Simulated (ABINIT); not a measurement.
# Neighbours in MgSe, shell by shell

MgSe (space group Fm3̄m, No. 225), a = 5.427 Å. The picture shows the structure after relaxing cell and atoms with PBE with D3(BJ) dispersion in ABINIT.

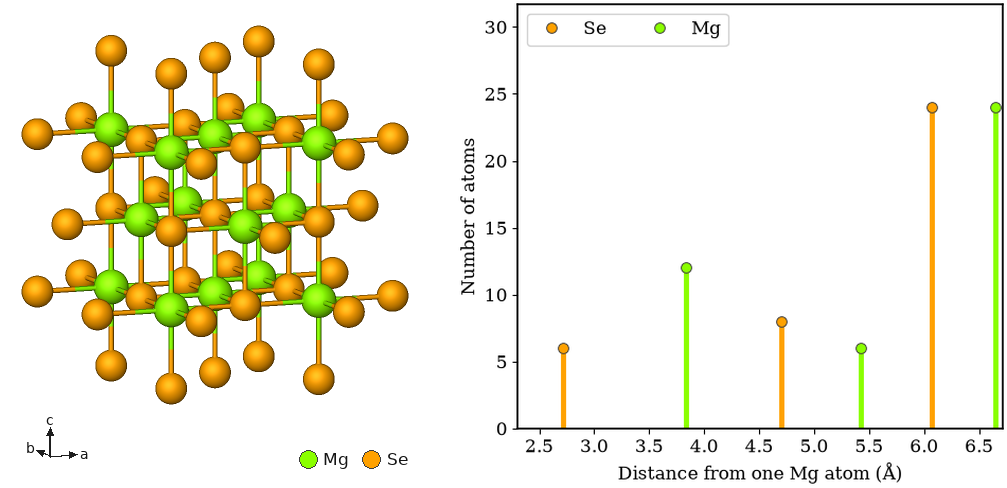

Counting outward from one Mg, the atoms come in shells: 6 Se at 2.71 Å, 12 Mg at 3.84 Å, 8 Se at 4.70 Å and 6 Mg at 5.43 Å. These are the distances at which a pair distribution function of the crystal peaks. The nearest other Mg atoms lie 3.84 Å away, 1.41 times as far as the first shell.

| distance (Å) | element | atoms |
| --- | --- | --- |
| 2.713 | Se | 6 |
| 3.837 | Mg | 12 |
| 4.699 | Se | 8 |
| 5.427 | Mg | 6 |
| 6.067 | Se | 24 |
| 6.646 | Mg | 24 |

Run time: 9.6 s on 4 MPI ranks of Arm Neoverse V2, shared host (ABINIT, relax cell and atoms, PBE+D3(BJ), MgSe, 2 atoms, k-mesh 6×6×6, cutoff 544.2 eV).
